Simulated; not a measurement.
**Geometry relaxation, with input and output: C₁₂N (part 1 of 2)**

System: C₁₂N (slab, 13 atoms in the cell).
Method: DFT PBE, scalar-relativistic, plane waves, PAW, PAW set soft_1, no spin polarisation.

The structure derives from a Materials Project entry. The input holds or restrains some coordinates. Forces given for the steps count only the free coordinates. Figures and captions count atoms from 1; the log counts them from 0 in places.

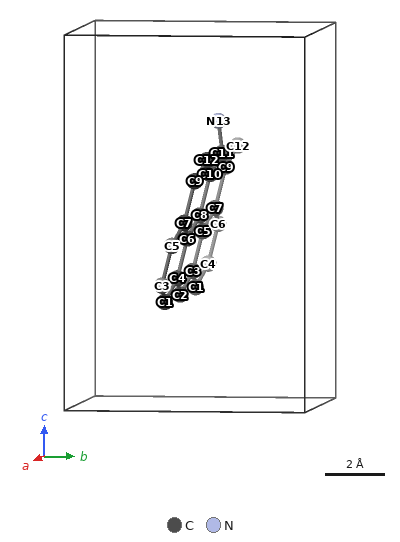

Fig. 1: The input geometry (ball-and-stick view of the cell of the calculation, with the vacuum cut short, seen slightly off an axis; neighbours outside the cell are drawn fainter; atoms are numbered from 1 in the order of the input). An atom can appear more than once, as a periodic image. Near neighbours in the periodic cell (some may lie outside the picture): C has 2 C at 1.38 to 1.42 Å; C has 3 C at 1.38 to 1.49 Å; C has 2 C at 1.38 Å and 1 N at 1.32 Å; N has 1 C at 1.32 Å.

Input file
```yaml
crystal:
  lattice:
    - [4.9326910638, 0.0, 0.0]
    - [-1.2331727659, 8.7858796652, 0.0]
    - [0.0, 0.0, 20.2907138818]
  atoms:
    - { symbol: C, position: [0.0197005045, 0.0788020181, 0.197134513] }
    - { symbol: C, position: [0.5197005045, 0.0788020181, 0.197134513] }
    - { symbol: C, position: [0.2746256306, 0.0985025226, 0.2311704222] }
    - { symbol: C, position: [0.7746256306, 0.0985025226, 0.2311704222] }
    - { symbol: C, position: [0.2844758829, 0.1379035317, 0.2992422405] }
    - { symbol: C, position: [0.7844758829, 0.1379035317, 0.2992422405] }
    - { symbol: C, position: [0.0392966979, 0.1571967124, 0.3324023561] }
    - { symbol: C, position: [0.5392966979, 0.1571967124, 0.3324023561] }
    - { symbol: C, position: [0.0496769462, 0.1987212371, 0.4035397332] }
    - { symbol: C, position: [0.5496769462, 0.1987212371, 0.4035397332] }
    - { symbol: C, position: [0.3040736101, 0.2163107364, 0.4332382751] }
    - { symbol: C, position: [0.8040736101, 0.2163107364, 0.4332382751] }
    - { symbol: "N", position: [0.4290736101, 0.2163107364, 0.4909327822] }
basis:
  ecutwfc: 420
kpoints:
  mp_grid: { grid: [6, 3, 1] }
hamiltonian:
  xc: pbe
  pseudopotentials: { kind: paw, paw: { folder: soft_1 } }
scf:
  occupations: { method: gaussian, width: 0.1 }
output:
  forces: true
  eigenvalues: true
  write_density: true
  write_potential: true
  elf: true
  volumetric_format: npy
relax:
  adjacent_minimum: "off"
  f_tol: 0.025
  max_steps: 16
  constraints:
    - { sites: [0, 1, 2, 3, 4, 5, 6, 7, 8, 9, 10, 11] }
    - { sites: [12], fix: xy }
efield:
  axis: 3
  dipole_correction: true
  ramp_width: 0.04
```

Machine: 4 threads of Arm Neoverse V1, 24 GiB of memory available, shared host.

Command:
```bash
dft run input.yaml --threads 4 --pin off --max-ram 12288MiB --backend cpu --events-out ev --progress --plain --runs-dir out
```

Output
```
Engine: dft, aarch64-unknown-linux-gnu
Pseudopotentials: kind: paw
Pseudopotential: C, paw, valence charge 4, recommended cutoff 420 eV (normal), [file]
Pseudopotential: N, paw, valence charge 5, recommended cutoff 420 eV (normal), [file]
Functional definition: PBE
  parameter kappa = 0.804
  parameter beta = 0.06672455060314922
  exchange = pbe_x(kappa = kappa, mu = beta*pi^2/3)
  correlation = pbe_c(beta = beta)
Crystal: 13 atoms, lattice volume = 879.360 Å³
Basis set: ecut = 420 eV, 17169 PW (Γ), exchange–correlation on 72×120×288 points (8 copies of the dense FFT grid, shifted against one another)
Bands: 40, of which v1, the nominal top of the filled ones, is band 27 counted from 1 (26 counted from 0)
Symmetry: 1 space group operations
Space group: P1 (ITA 1), of the structure as read, at distance tolerance 9.6e-5 Å
k-points: 10 of 18 (time reversal used)
Non-local potential: C, projectors of the file, l = 0: 2, l = 1: 2, l = 2: 1
Non-local potential: N, projectors of the file, l = 0: 2, l = 1: 2, l = 2: 1
PAW form: soft (Blöchl's): semilocal exchange-correlation on the pseudo side does not see the compensation charge
PAW one-centre angular grid: C, 110 points (default); XC on 64 Gauss nodes
PAW one-centre angular grid: N, 110 points (default); XC on 64 Gauss nodes
Initial density: superposition of atomic densities (neutral atoms: chi_scale 0, normalization atom)
Initial wavefunctions: pseudopotential atomic-orbital guess
Functional: x = pbe(κ = 0.804, μ = 0.2195149727645171), c = pbe(β = 0.06672455060314922)
SCF iter   1: F=—  HF=-3388.116563 eV  |F-HF|=—  |Δ(HF+E_count)|=         —  Δρ=4.73e-2  dr2=2.12e1  ethr=3.10e-3  p=-0.000 e·Å  D=-3.99e-8 V/Å  ΔV_dip=0.00 eV  dr2_dipole=1.32e0  V_vac-E_F(+/−)=8.54/8.54 eV  ⟨swp⟩=11.0  Hψ=2573  notcnv=0  defer=36
efield: sawtooth ramp at fractional position 0.8240 (placed from the atoms, in the widest stretch of the axis that holds none; the zero of the levels goes with the place), width 0.0400; the density the first Hamiltonian is built on has a dipole p = -0.000 e·Å; the dipole correction subtracts the counter field D = -3.99e-8 V/Å, which shifts the + side's vacuum level by +0.00 eV against the − side's; the planar-averaged density in the ramp window peaks in size at 4.6e-7 e/Å³
preconditioner: auto → LDOS  [insulator: Δε(μ)=0.126 eV  Ē_g=13.301 eV  σ=0.100 eV  W_gap=0.62  n_scr=84 (ndim 8)  ℏωp=8.8 eV  f_vac=0.767  D(μ)=6.04/eV (n_scr^D=16)  ε∞_Penn≈1.4  β→1.0]
SCF iter   2: F=—  HF=-3382.181582 eV  |F-HF|=—  |Δ(HF+E_count)|=    5.93e0  Δρ=2.04e-2  dr2=8.21e0  ethr=3.10e-3  p=0.402 e·Å  D=8.26e-2 V/Å  ΔV_dip=-1.68 eV  dr2_dipole=1.49e0  V_vac-E_F(+/−)=5.38/7.06 eV  ⟨swp⟩=4.0  Hψ=1073  notcnv=0  defer=69
SCF iter   3: F=—  HF=-3381.416933 eV  |F-HF|=—  |Δ(HF+E_count)|=   7.65e-1  Δρ=8.73e-3  dr2=1.45e0  ethr=3.10e-3  p=0.173 e·Å  D=3.57e-2 V/Å  ΔV_dip=-0.72 eV  dr2_dipole=8.51e-2  V_vac-E_F(+/−)=6.12/6.84 eV  ⟨swp⟩=3.8  Hψ=819  notcnv=0  defer=57
SCF iter   4: F=—  HF=-3381.322846 eV  |F-HF|=—  |Δ(HF+E_count)|=   9.41e-2  Δρ=4.78e-3  dr2=4.31e-1  ethr=2.73e-3  p=0.153 e·Å  D=3.15e-2 V/Å  ΔV_dip=-0.64 eV  dr2_dipole=6.16e-2  V_vac-E_F(+/−)=5.95/6.59 eV  ⟨swp⟩=2.0  Hψ=411  notcnv=0  defer=66
SCF iter   5: F=—  HF=-3381.303192 eV  |F-HF|=—  |Δ(HF+E_count)|=   1.97e-2  Δρ=3.07e-3  dr2=1.82e-1  ethr=8.13e-4  p=0.100 e·Å  D=2.06e-2 V/Å  ΔV_dip=-0.42 eV  dr2_dipole=3.05e-3  V_vac-E_F(+/−)=5.89/6.31 eV  ⟨swp⟩=2.0  Hψ=476  notcnv=0  defer=71
SCF iter   6: F=—  HF=-3381.287941 eV  |F-HF|=—  |Δ(HF+E_count)|=   1.53e-2  Δρ=2.38e-3  dr2=1.07e-1  ethr=3.43e-4  p=0.075 e·Å  D=1.54e-2 V/Å  ΔV_dip=-0.31 eV  dr2_dipole=3.59e-3  V_vac-E_F(+/−)=5.88/6.19 eV  ⟨swp⟩=1.9  Hψ=382  notcnv=0  defer=71
SCF iter   7: F=—  HF=-3381.278873 eV  |F-HF|=—  |Δ(HF+E_count)|=   9.07e-3  Δρ=1.28e-3  dr2=3.04e-2  ethr=2.02e-4  p=0.050 e·Å  D=1.03e-2 V/Å  ΔV_dip=-0.21 eV  dr2_dipole=2.09e-3  V_vac-E_F(+/−)=5.84/6.05 eV  ⟨swp⟩=1.4  Hψ=351  notcnv=0  defer=71
SCF iter   8: F=—  HF=-3381.276435 eV  |F-HF|=—  |Δ(HF+E_count)|=   2.44e-3  Δρ=5.91e-4  dr2=6.17e-3  ethr=5.73e-5  p=0.040 e·Å  D=8.23e-3 V/Å  ΔV_dip=-0.17 eV  dr2_dipole=5.83e-4  V_vac-E_F(+/−)=5.83/6.00 eV  ⟨swp⟩=2.7  Hψ=504  notcnv=0  defer=71
SCF iter   9: F=—  HF=-3381.276025 eV  |F-HF|=—  |Δ(HF+E_count)|=   4.10e-4  Δρ=2.89e-4  dr2=1.48e-3  ethr=1.16e-5  p=0.043 e·Å  D=8.76e-3 V/Å  ΔV_dip=-0.18 eV  dr2_dipole=3.69e-5  V_vac-E_F(+/−)=5.83/6.01 eV  ⟨swp⟩=1.1  Hψ=405  notcnv=0  defer=71
SCF iter  10: F=—  HF=-3381.276068 eV  |F-HF|=—  |Δ(HF+E_count)|=   4.26e-5  Δρ=1.83e-4  dr2=3.16e-4  ethr=2.79e-6  p=0.045 e·Å  D=9.31e-3 V/Å  ΔV_dip=-0.19 eV  dr2_dipole=1.41e-6  V_vac-E_F(+/−)=5.83/6.02 eV  ⟨swp⟩=2.0  Hψ=523  notcnv=0  defer=71
SCF iter  11: F=—  HF=-3381.276080 eV  |F-HF|=—  |Δ(HF+E_count)|=   1.24e-5  Δρ=6.90e-5  dr2=5.60e-5  ethr=5.96e-7  p=0.048 e·Å  D=9.79e-3 V/Å  ΔV_dip=-0.20 eV  dr2_dipole=1.70e-9  V_vac-E_F(+/−)=5.83/6.03 eV  ⟨swp⟩=2.7  Hψ=595  notcnv=0  defer=70
SCF iter  12: F=-3381.276096 eV  HF=-3381.276098 eV  |F-HF|=2.22e-6  |Δ(HF+E_count)|=   1.82e-5  Δρ=3.30e-5  dr2=1.44e-5  ethr=2.95e-8  p=0.049 e·Å  D=1.00e-2 V/Å  ΔV_dip=-0.20 eV  dr2_dipole=1.27e-6  V_vac-E_F(+/−)=5.83/6.03 eV  ⟨swp⟩=33.1  Hψ=5085  notcnv=0
SCF 1 converged in 12 iterations: F = -3381.276096 eV  dr2 = 1.44e-5
  greatest PAW one-centre occupation: 0.843 electrons in one spin orbital (limit 2), on the N atom at site 12 (counted from 0), in its partial waves of l = 0
relax step   1: F+E_penalty+E_count = -3381.27609593 eV  Δ(F+E_penalty+E_count) = +0.000e0 eV  max|allowed force component| = 2.178e0 eV/Å  Δτ_max = 0.0000 Å  (12 SCF iters, dr2 threshold 1.56e-5 eV, accepted)
Initial density: handed on by an earlier stage of this run
Initial wavefunctions: those handed on with the density
iter 1 solved again at ethr=4.61e-5 eV; its pass at ethr=3.10e-3 eV (dr2=2.45e-2 eV) is discarded
SCF iter   1: F=—  HF=-3381.326953 eV  |F-HF|=—  |Δ(HF+E_count)|=         —  Δρ=1.93e-3  dr2=2.49e-2  ethr=4.61e-5  p=0.049 e·Å  D=1.00e-2 V/Å  ΔV_dip=-0.20 eV  dr2_dipole=1.71e-3  V_vac-E_F(+/−)=5.83/6.03 eV  ⟨swp⟩=2.0  Hψ=1156  notcnv=0  defer=63
efield: sawtooth ramp at fractional position 0.8240 (handed on by an earlier solve), width 0.0400; the density the first Hamiltonian is built on has a dipole p = 0.049 e·Å; the dipole correction subtracts the counter field D = 1.00e-2 V/Å, which shifts the + side's vacuum level by -0.20 eV against the − side's; the planar-averaged density in the ramp window peaks in size at 7.9e-7 e/Å³
preconditioner: auto → LDOS  [metal: Δε(μ)=0.051 eV  Ē_g=12.588 eV  σ=0.100 eV  W_gap=0.27  n_scr=84 (ndim 8)  ℏωp=9.1 eV  f_vac=0.791  D(μ)=9.12/eV (n_scr^D=28)  β→1.0]
SCF iter   2: F=—  HF=-3381.322826 eV  |F-HF|=—  |Δ(HF+E_count)|=   4.13e-3  Δρ=7.31e-4  dr2=2.89e-3  ethr=4.61e-5  p=0.038 e·Å  D=7.89e-3 V/Å  ΔV_dip=-0.16 eV  dr2_dipole=1.31e-4  V_vac-E_F(+/−)=5.88/6.04 eV  ⟨swp⟩=2.0  Hψ=454  notcnv=0  defer=63
SCF iter   3: F=—  HF=-3381.323863 eV  |F-HF|=—  |Δ(HF+E_count)|=   1.04e-3  Δρ=4.66e-4  dr2=3.37e-3  ethr=5.45e-6  p=0.037 e·Å  D=7.63e-3 V/Å  ΔV_dip=-0.15 eV  dr2_dipole=3.04e-4  V_vac-E_F(+/−)=5.88/6.03 eV  ⟨swp⟩=2.0  Hψ=547  notcnv=0  defer=63
SCF iter   4: F=—  HF=-3381.323811 eV  |F-HF|=—  |Δ(HF+E_count)|=   5.15e-5  Δρ=2.86e-4  dr2=1.26e-3  ethr=5.45e-6  p=0.036 e·Å  D=7.42e-3 V/Å  ΔV_dip=-0.15 eV  dr2_dipole=1.22e-4  V_vac-E_F(+/−)=5.88/6.03 eV  ⟨swp⟩=1.0  Hψ=332  notcnv=0  defer=63
SCF iter   5: F=—  HF=-3381.323814 eV  |F-HF|=—  |Δ(HF+E_count)|=   2.98e-6  Δρ=1.71e-4  dr2=4.90e-4  ethr=2.38e-6  p=0.035 e·Å  D=7.11e-3 V/Å  ΔV_dip=-0.14 eV  dr2_dipole=3.14e-5  V_vac-E_F(+/−)=5.89/6.03 eV  ⟨swp⟩=1.0  Hψ=332  notcnv=0  defer=63
SCF iter   6: F=-3381.323815 eV  HF=-3381.323823 eV  |F-HF|=8.30e-6  |Δ(HF+E_count)|=   8.77e-6  Δρ=4.00e-5  dr2=3.10e-5  ethr=1.89e-7  p=0.034 e·Å  D=6.99e-3 V/Å  ΔV_dip=-0.14 eV  dr2_dipole=7.74e-7  V_vac-E_F(+/−)=5.89/6.03 eV  ⟨swp⟩=22.0  Hψ=4217  notcnv=0
SCF 2 converged in 6 iterations: F = -3381.323815 eV  dr2 = 3.10e-5
  greatest PAW one-centre occupation: 0.842 electrons in one spin orbital (limit 2), on the N atom at site 12 (counted from 0), in its partial waves of l = 0
relax step   2: F+E_penalty+E_count = -3381.32381471 eV  Δ(F+E_penalty+E_count) = -4.772e-2 eV  max|allowed force component| = 1.196e0 eV/Å  Δτ_max = 0.0285 Å  (6 SCF iters, dr2 threshold 1.00e-4 eV, accepted)
SCF iter   1: F=—  HF=-3381.351530 eV  |F-HF|=—  |Δ(HF+E_count)|=         —  Δρ=2.49e-3  dr2=5.06e-2  ethr=7.52e-4  p=0.034 e·Å  D=6.99e-3 V/Å  ΔV_dip=-0.14 eV  dr2_dipole=4.69e-3  V_vac-E_F(+/−)=5.89/6.03 eV  ⟨swp⟩=2.5  Hψ=887  notcnv=0  defer=65
efield: sawtooth ramp at fractional position 0.8240 (handed on by an earlier solve), width 0.0400; the density the first Hamiltonian is built on has a dipole p = 0.034 e·Å; the dipole correction subtracts the counter field D = 6.99e-3 V/Å, which shifts the + side's vacuum level by -0.14 eV against the − side's; the planar-averaged density in the ramp window peaks in size at 8.3e-7 e/Å³
preconditioner: auto → LDOS  [metal: Δε(μ)=0.051 eV  Ē_g=12.556 eV  σ=0.100 eV  W_gap=0.27  n_scr=84 (ndim 8)  ℏωp=9.1 eV  f_vac=0.791  D(μ)=9.64/eV (n_scr^D=30)  β→1.0]
SCF iter   2: F=—  HF=-3381.345040 eV  |F-HF|=—  |Δ(HF+E_count)|=   6.49e-3  Δρ=1.02e-3  dr2=5.97e-3  ethr=9.54e-5  p=0.022 e·Å  D=4.62e-3 V/Å  ΔV_dip=-0.09 eV  dr2_dipole=2.33e-4  V_vac-E_F(+/−)=5.94/6.04 eV  ⟨swp⟩=2.0  Hψ=593  notcnv=0  defer=70
SCF iter   3: F=—  HF=-3381.346871 eV  |F-HF|=—  |Δ(HF+E_count)|=   1.83e-3  Δρ=6.88e-4  dr2=7.15e-3  ethr=1.13e-5  p=0.021 e·Å  D=4.32e-3 V/Å  ΔV_dip=-0.09 eV  dr2_dipole=4.99e-4  V_vac-E_F(+/−)=5.95/6.03 eV  ⟨swp⟩=2.5  Hψ=576  notcnv=0  defer=70
SCF iter   4: F=—  HF=-3381.346732 eV  |F-HF|=—  |Δ(HF+E_count)|=   1.39e-4  Δρ=4.03e-4  dr2=2.67e-3  ethr=1.13e-5  p=0.020 e·Å  D=4.07e-3 V/Å  ΔV_dip=-0.08 eV  dr2_dipole=2.59e-4  V_vac-E_F(+/−)=5.95/6.03 eV  ⟨swp⟩=1.0  Hψ=330  notcnv=0  defer=70
SCF iter   5: F=—  HF=-3381.346689 eV  |F-HF|=—  |Δ(HF+E_count)|=   4.25e-5  Δρ=2.37e-4  dr2=9.59e-4  ethr=5.03e-6  p=0.018 e·Å  D=3.72e-3 V/Å  ΔV_dip=-0.08 eV  dr2_dipole=5.34e-5  V_vac-E_F(+/−)=5.96/6.03 eV  ⟨swp⟩=1.0  Hψ=330  notcnv=0  defer=70
SCF iter   6: F=-3381.346661 eV  HF=-3381.346689 eV  |F-HF|=2.82e-5  |Δ(HF+E_count)|=   7.35e-7  Δρ=5.68e-5  dr2=6.13e-5  ethr=1.69e-7  p=0.017 e·Å  D=3.57e-3 V/Å  ΔV_dip=-0.07 eV  dr2_dipole=1.52e-6  V_vac-E_F(+/−)=5.96/6.04 eV  ⟨swp⟩=23.2  Hψ=4465  notcnv=0
SCF 3 converged in 6 iterations: F = -3381.346661 eV  dr2 = 6.13e-5
  greatest PAW one-centre occupation: 0.841 electrons in one spin orbital (limit 2), on the N atom at site 12 (counted from 0), in its partial waves of l = 0
relax step   3: F+E_penalty+E_count = -3381.34666055 eV  Δ(F+E_penalty+E_count) = -2.285e-2 eV  max|allowed force component| = 1.064e-1 eV/Å  Δτ_max = 0.0360 Å  (6 SCF iters, dr2 threshold 8.93e-5 eV, accepted)
SCF iter   1: F=—  HF=-3381.346906 eV  |F-HF|=—  |Δ(HF+E_count)|=         —  Δρ=2.70e-4  dr2=7.48e-4  ethr=1.01e-5  p=0.017 e·Å  D=3.57e-3 V/Å  ΔV_dip=-0.07 eV  dr2_dipole=7.22e-5  V_vac-E_F(+/−)=5.96/6.04 eV  ⟨swp⟩=3.0  Hψ=826  notcnv=0
efield: sawtooth ramp at fractional position 0.8240 (handed on by an earlier solve), width 0.0400; the density the first Hamiltonian is built on has a dipole p = 0.017 e·Å; the dipole correction subtracts the counter field D = 3.57e-3 V/Å, which shifts the + side's vacuum level by -0.07 eV against the − side's; the planar-averaged density in the ramp window peaks in size at 8.3e-7 e/Å³
preconditioner: auto → LDOS  [metal: Δε(μ)=0.058 eV  Ē_g=12.560 eV  σ=0.100 eV  W_gap=0.30  n_scr=84 (ndim 8)  ℏωp=9.1 eV  f_vac=0.791  D(μ)=9.59/eV (n_scr^D=30)  β→1.0]
SCF iter   2: F=—  HF=-3381.346749 eV  |F-HF|=—  |Δ(HF+E_count)|=   1.57e-4  Δρ=1.20e-4  dr2=1.03e-4  ethr=1.41e-6  p=0.017 e·Å  D=3.48e-3 V/Å  ΔV_dip=-0.07 eV  dr2_dipole=1.10e-6  V_vac-E_F(+/−)=5.97/6.04 eV  ⟨swp⟩=2.0  Hψ=497  notcnv=0  defer=19
SCF iter   3: F=—  HF=-3381.346880 eV  |F-HF|=—  |Δ(HF+E_count)|=   1.31e-4  Δρ=9.81e-5  dr2=1.61e-4  ethr=1.94e-7  p=0.017 e·Å  D=3.49e-3 V/Å  ΔV_dip=-0.07 eV  dr2_dipole=9.21e-6  V_vac-E_F(+/−)=5.96/6.04 eV  ⟨swp⟩=2.0  Hψ=393  notcnv=0  defer=19
SCF iter   4: F=—  HF=-3381.346878 eV  |F-HF|=—  |Δ(HF+E_count)|=   2.54e-6  Δρ=4.77e-5  dr2=3.51e-5  ethr=1.94e-7  p=0.017 e·Å  D=3.49e-3 V/Å  ΔV_dip=-0.07 eV  dr2_dipole=2.01e-6  V_vac-E_F(+/−)=5.97/6.04 eV  ⟨swp⟩=1.0  Hψ=330  notcnv=0  defer=19
SCF iter   5: F=—  HF=-3381.346890 eV  |F-HF|=—  |Δ(HF+E_count)|=   1.27e-5  Δρ=2.86e-5  dr2=1.17e-5  ethr=6.62e-8  p=0.017 e·Å  D=3.49e-3 V/Å  ΔV_dip=-0.07 eV  dr2_dipole=3.53e-8  V_vac-E_F(+/−)=5.96/6.04 eV  ⟨swp⟩=2.3  Hψ=494  notcnv=0  defer=19
SCF iter   6: F=-3381.346891 eV  HF=-3381.346891 eV  |F-HF|=4.77e-7  |Δ(HF+E_count)|=   3.73e-7  Δρ=5.53e-6  dr2=3.53e-7  ethr=1.33e-9  p=0.017 e·Å  D=3.50e-3 V/Å  ΔV_dip=-0.07 eV  dr2_dipole=5.72e-9  V_vac-E_F(+/−)=5.96/6.04 eV  ⟨swp⟩=18.3  Hψ=3499  notcnv=0
SCF 4 converged in 6 iterations: F = -3381.346891 eV  dr2 = 3.53e-7
relax step   4: F+E_penalty+E_count = -3381.34689113 eV  Δ(F+E_penalty+E_count) = -2.306e-4 eV  max|allowed force component| = 5.865e-4 eV/Å  Δτ_max = 0.0037 Å  (6 SCF iters, dr2 threshold 7.07e-7 eV, accepted)
iter 1 solved again at ethr=6.60e-10 eV; its pass at ethr=3.10e-3 eV (dr2=3.50e-7 eV) is discarded
SCF iter   1: F=—  HF=-3381.346879 eV  |F-HF|=—  |Δ(HF+E_count)|=         —  Δρ=5.54e-6  dr2=3.52e-7  ethr=6.60e-10  p=0.017 e·Å  D=3.50e-3 V/Å  ΔV_dip=-0.07 eV  dr2_dipole=6.04e-9  V_vac-E_F(+/−)=5.96/6.04 eV  ⟨swp⟩=1.0  Hψ=1040  notcnv=0
efield: sawtooth ramp at fractional position 0.8240 (handed on by an earlier solve), width 0.0400; the density the first Hamiltonian is built on has a dipole p = 0.017 e·Å; the dipole correction subtracts the counter field D = 3.50e-3 V/Å, which shifts the + side's vacuum level by -0.07 eV against the − side's; the planar-averaged density in the ramp window peaks in size at 7.1e-7 e/Å³
preconditioner: auto → LDOS  [metal: Δε(μ)=0.059 eV  Ē_g=12.560 eV  σ=0.100 eV  W_gap=0.31  n_scr=84 (ndim 8)  ℏωp=9.1 eV  f_vac=0.791  D(μ)=9.57/eV (n_scr^D=30)  β→1.0]
SCF iter   2: F=—  HF=-3381.346891 eV  |F-HF|=—  |Δ(HF+E_count)|=   1.17e-5  Δρ=3.82e-6  dr2=2.21e-7  ethr=6.60e-10  p=0.017 e·Å  D=3.51e-3 V/Å  ΔV_dip=-0.07 eV  dr2_dipole=6.35e-9  V_vac-E_F(+/−)=5.96/6.04 eV  ⟨swp⟩=3.0  Hψ=611  notcnv=0
SCF iter   3: F=-3381.346891 eV  HF=-3381.346891 eV  |F-HF|=9.60e-8  |Δ(HF+E_count)|=   1.06e-7  Δρ=2.59e-6  dr2=9.51e-8  ethr=1.89e-10  p=0.017 e·Å  D=3.51e-3 V/Å  ΔV_dip=-0.07 eV  dr2_dipole=6.45e-10  V_vac-E_F(+/−)=5.96/6.04 eV  ⟨swp⟩=13.6  Hψ=2869  notcnv=0
SCF 5 converged in 3 iterations: F = -3381.346891 eV  dr2 = 9.51e-8
relax step   5: F+E_penalty+E_count = -3381.34689129 eV  Δ(F+E_penalty+E_count) = -1.607e-7 eV  max|allowed force component| = 6.090e-4 eV/Å  Δτ_max = 0.0000 Å  (3 SCF iters, accepted)
```

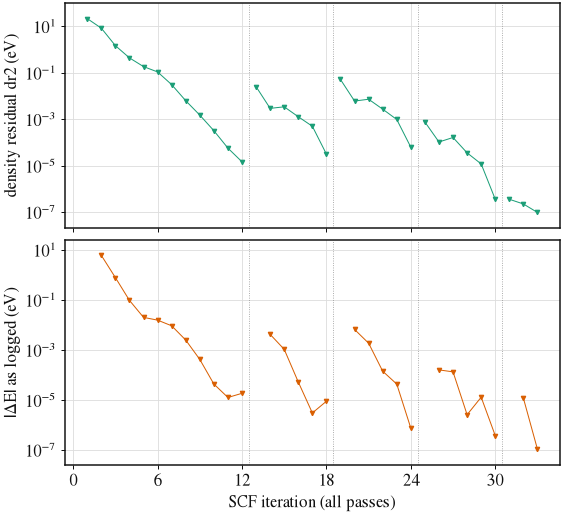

Fig. 2: Convergence of the self-consistent field: density residual dr2 and size of the energy change against the SCF iteration. The dotted lines part the SCF passes of the relaxation: geometry steps, rejected trials and re-solves on a re-selected basis. The 5 passes take 3 to 12 iterations each, 33 in all.

Timing: the PBE relaxation behind this (13 atoms in its input) took 48 s (wall time) on 4 threads of Arm Neoverse V1. The machine was shared with other jobs. The program was a development build.
